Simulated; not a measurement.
**Single-point calculation, with input and output: Be3Pd**

Be3Pd (I4/mmm, 4 atoms in the cell), computed with DFT PBEsol, scalar-relativistic, plane waves, PAW, no spin polarisation.

The structure derives from a Materials Project entry.

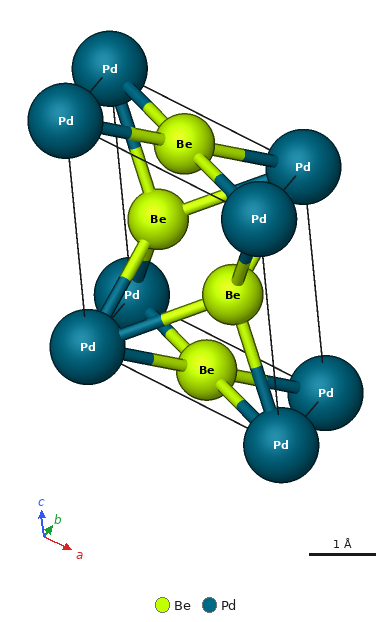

**Figure 1.** The input geometry (ball-and-stick view of the cell of the calculation, seen at an oblique angle).

**The input**
```yaml
crystal:
  lattice:
    - [3.320616, 0.0, 0.0]
    - [0.0, 3.320616, 0.0]
    - [-1.660308, -1.660308, 3.601723]
  atoms:
    - { symbol: Be, position: [0.25, 0.75, 0.5] }
    - { symbol: Be, position: [0.75, 0.25, 0.5] }
    - { symbol: Be, position: [0.5, 0.5, 0.0] }
    - { symbol: Pd, position: [0.0, 0.0, 0.0] }
basis:
  ecutwfc: 420
  fft_grid_basis: typed
kpoints:
  mp_grid: { grid: [12, 12, 12] }
hamiltonian:
  xc: pbesol
  pseudopotentials: { kind: paw }
scf:
  occupations: { method: gaussian, width: 0.05 }
  n_extra_bands: 6
output:
  forces: true
  stress: false
  eigenvalues: true
  bader: false
  write_density: false
  volumetric_format: npy
  band_densities:
    - { e_range: [-0.25, 0.25] }
    - { e_range: [-1.2, 0.0] }
    - { e_range: [0.0, 1.2] }
    - { e_range: [-9.92, -6.6] }
    - { e_range: [-6.6, -3.3] }
  dos:
    e_range: [-30, 8]
    de: 0.02
    method: { smearing: { sigma: 0.03, scheme: gaussian } }
    projected: { site_lists: { Be: [Be], Pd: [Pd] } }
checkpoint:
  read: start.run
  write: ck
  compress: false
  write_wavefunctions: false
  write_every: 100000
```

Launch command:
```bash
dft run input.yaml --threads 1 --pin off --max-ram 2560MiB --backend cpu --events-out ev --progress --plain --runs-dir out
```

**What the program printed**
```
scf.n_extra_bands = 6 over 12 filled bands (N_el = 24.0): the run solves 18 bands
Engine: dft, aarch64-unknown-linux-gnu
Pseudopotentials: kind: paw
Pseudopotential: Be, paw, valence charge 2, recommended cutoff 420 eV (normal), Be.paw
Pseudopotential: Pd, paw, valence charge 18, recommended cutoff 420 eV (normal), Pd.paw
Functional definition: PBEsol
  exchange = pbesol_x
  correlation = pbesol_c
Crystal: 4 atoms, lattice volume = 39.714 Å³
Basis set: ecut = 420 eV, 793 PW (Γ), exchange–correlation on 48×48×60 points (8 copies of the dense FFT grid, shifted against one another)
Bands: 18, of which v1, the nominal top of the filled ones, is band 12 counted from 1 (11 counted from 0)
Symmetry: 16 space group operations
Space group: I4/mmm (ITA 139), of the structure as read, at distance tolerance 3.4e-5 Å
k-points: 163 of 1728
Non-local potential: Be, projectors of the file, l = 0: 2, l = 1: 2, l = 2: 1
Non-local potential: Pd, projectors of the file, l = 0: 2, l = 1: 2, l = 2: 2, l = 3: 1
PAW form: soft (Blöchl's): semilocal exchange-correlation on the pseudo side does not see the compensation charge
PAW frozen core: Be, regenerated for the run's functional, and the local potential with it (the file was generated under x = pbe(κ = 0.804, μ = 0.2195149727645171), c = pbe(β = 0.06672455060314922))
PAW frozen core: Pd, regenerated for the run's functional, and the local potential with it (the file was generated under x = pbe(κ = 0.804, μ = 0.2195149727645171), c = pbe(β = 0.06672455060314922))
PAW one-centre angular grid: Be, 110 points (default); XC on 64 Gauss nodes
PAW one-centre angular grid: Pd, 590 points (default); XC on 64 Gauss nodes
Initial density: read from a saved state, or passed on in memory by an earlier SCF of this step, an earlier step, the calling program or the single point that the run made first
Stability of the state it starts from, as read at its close in the unpolarized treatment: not read negative (Ritz values of 1 − χ₀K, real part plus size of imaginary part, from 1.1 to 2.9, by its mixing steps under the symmetry group of the SCF that read it)
Initial wavefunctions: pseudopotential atomic-orbital guess
Functional: x = pbesol(κ = 0.804, μ = 0.12345679012345678), c = pbesol(β = 0.046)
iter 1 solved again at ethr=1.76e-8 eV; its pass at ethr=3.10e-3 eV (dr2=4.22e-6 eV) is discarded
SCF iter   1: F=—  HF=-7179.039005 eV  |F-HF|=—  |Δ(HF+E_count)|=         —  Δρ=5.24e-6  dr2=9.80e-9  ethr=1.76e-8  ⟨swp⟩=3.0  Hψ=22584  notcnv=0
preconditioner: auto → Kerker (q_TF=auto, 2.509 Å⁻¹)  [metal: Δε(μ)=0.016 eV  Ē_g=10.054 eV  σ=0.050 eV  W_gap=0.18  n_scr=10 (ndim 8)  ℏωp=23.6 eV  f_vac=0.000  D(μ)=1.59/eV (n_scr^D=14)]
SCF iter   2: F=-7179.039005 eV  HF=-7179.039005 eV  |F-HF|=1.21e-9  |Δ(HF+E_count)|=   4.29e-9  Δρ=3.02e-6  dr2=3.50e-9  ethr=4.08e-11  ⟨swp⟩=4.9  Hψ=10180  notcnv=0
SCF 1 converged in 2 iterations: F = -7179.039005 eV  dr2 = 3.50e-9
  greatest PAW one-centre occupation: 0.999 electrons in one spin orbital (limit 2), on the Pd atom at site 3 (counted from 0), in its partial waves of l = 0
SCF converged after 2 iterations
Free energy (F): -7179.039005 eV
Harris-Foulkes:  -7179.039005 eV  (|F-HF|=1.21e-9)
Internal energy: -7179.037019 eV  (E = F + TS)
E sigma→0 (E₀):  -7179.038012 eV
Entropy (-TS):   -0.001985 eV (-0.496 meV/atom)
Fermi energy:    12.311526 eV
--- Per-component energies (eV) ---
  E_band       = -250.650411
  E_kinetic    = 573.155248
  E_local      = -2726.505374  (includes V_loc(G=0)·N_el)
  E_nonlocal   = 229.429438
  E_hartree    = 1140.021630
  E_xc         = -227.252781
  E_vxc        = -274.627262  (∫ρ·V_xc dr)
  E_paw        = -3855.223797  (= ΣΔE_a)
  E_vpaw       = -332.146107  (= ΣTr[D̂ρ^β])
  E_aug_tail   = 0.000181  (compensation charges beyond the density's cutoff)
  E_ewald      = -2312.992682
  E_core_change = 0.331118  (= ΣΔE_core)
  E_smearing   = -0.001985  (= −TS)
  E_closure    = -0.000000  (closes the sum)
  Σ components = -7179.039005   (vs F -7179.039005, Δ=0.00e0)
--- Forces (eV/Å), atoms counted from 1 ---
  atom   1  Be     0.00000000     0.00000000     0.00000000
  atom   2  Be     0.00000000     0.00000000     0.00000000
  atom   3  Be     0.00000000     0.00000000     0.00000000
  atom   4  Pd    -0.00000000     0.00000000     0.00000000
  max |Σ_I F_I| component: 6.94e-17 eV/Å
--- Band table (eV; the first three rows and the last of 163) ---
  k-point 0: bands = ["-73.1070", "-38.8462", "-38.8386", "-38.8386", "2.4162", "7.1833", "7.5255", "7.9333", "7.9333", "8.8822", "10.5460", "15.6920", "15.6920", "16.3104", "16.3104", "18.1078", "18.2069", "20.1764"]
  k-point 1: bands = ["-73.1070", "-38.8463", "-38.8387", "-38.8387", "2.4877", "7.1877", "7.4233", "7.9739", "7.9739", "8.8850", "10.4223", "15.0331", "15.0331", "16.9717", "16.9717", "17.5557", "19.1234", "20.1625"]
  k-point 2: bands = ["-73.1070", "-38.8466", "-38.8387", "-38.8387", "2.6998", "7.1353", "7.1996", "8.0917", "8.0917", "8.8927", "10.0759", "14.1756", "14.1756", "17.4262", "17.8467", "17.8467", "20.1291", "20.2502"]
  k-point 162: bands = ["-73.1046", "-38.8638", "-38.8638", "-38.8425", "5.8696", "7.1042", "7.2641", "7.2641", "9.3062", "9.3062", "9.6563", "10.6046", "10.6679", "15.6217", "17.0920", "17.0920", "17.7239", "23.0938"]
--- Band densities, each state counted as filled ---
  window                                       electrons  max residual (eV)  cut levels
  e_range: [-0.25, 0.25]                        0.525463             1.7e-4           0
  e_range: [-1.2, 0]                            1.430556             2.6e-6           0
  e_range: [0, 1.2]                             1.032407             2.2e-4           0
  e_range: [-9.92, -6.6]                        1.820602             2.1e-6           0
  e_range: [-6.6, -3.3]                        10.173611             2.3e-6           0
```

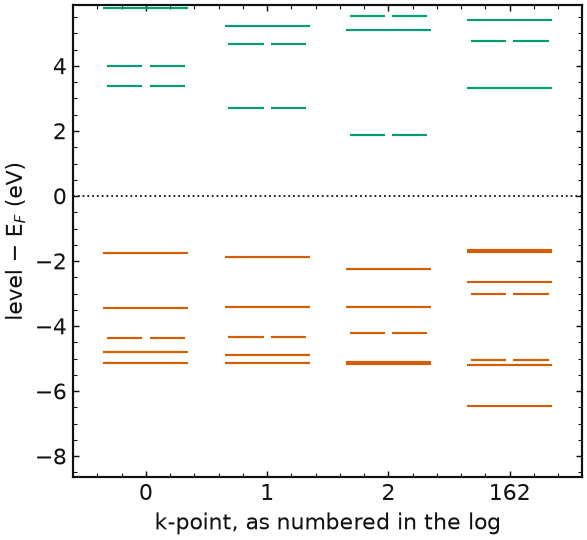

**Figure 2.** Kohn–Sham levels near the Fermi level (dotted) at the few k-points that the log prints; levels within 0.02 eV of each other stand side by side. The system is metallic on the full mesh.

**Results in brief**

| quantity | value |
| --- | --- |
| outcome | converged |
| space group (tolerance 0.01 Å) | I4/mmm (139) |
| electrons treated | 24 |
| free energy | −7179.0390 eV |
| Fermi energy | 12.312 eV |
| gap on the k-point mesh | none (metallic) |
| largest force (length of the vector) | under 0.001 eV/Å |
| hardware | 1 thread of Arm Neoverse N1, 98 GiB of memory available, shared host |
| wall time | 10 s |
| peak memory | 0.36 GiB |
